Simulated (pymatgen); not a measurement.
# How thermal motion changes the powder pattern of VBiO₄

Clinobisvanite (VBiO₄) in the tetragonal space group I4₁/a, a = 5.147 Å and c = 11.722 Å. The lines were computed for Fe Kα radiation (1.9373 Å) by kinematic theory, once with the atoms at rest and then with B factors that average 1.19 Å², 2.37 Å² and 4.75 Å². Each pattern is scaled to its strongest line; the right panel compares each line with its height for atoms at rest, relative to the line at the lowest angle.

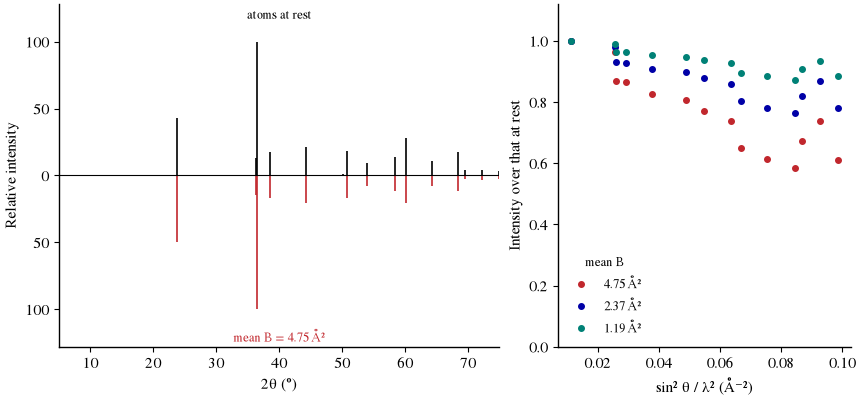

Thermal motion leaves every line where it is and weakens it by exp(−2B sin² θ/λ²), the more the higher the angle. (107) at 74.94°, the line at the highest angle that all runs share, keeps 61 % of its intensity when B averages 4.75 Å², measured against (101) at 23.72°. The formula with that mean B gives 44 %. The difference comes from the atoms' unlike B factors, which weigh differently in each line.

What the underlying runs cost (pymatgen, X-ray powder pattern, VBiO4): 4 runs, 2.1 to 2.4 s each, on 1 thread of Arm Neoverse N1, shared host.
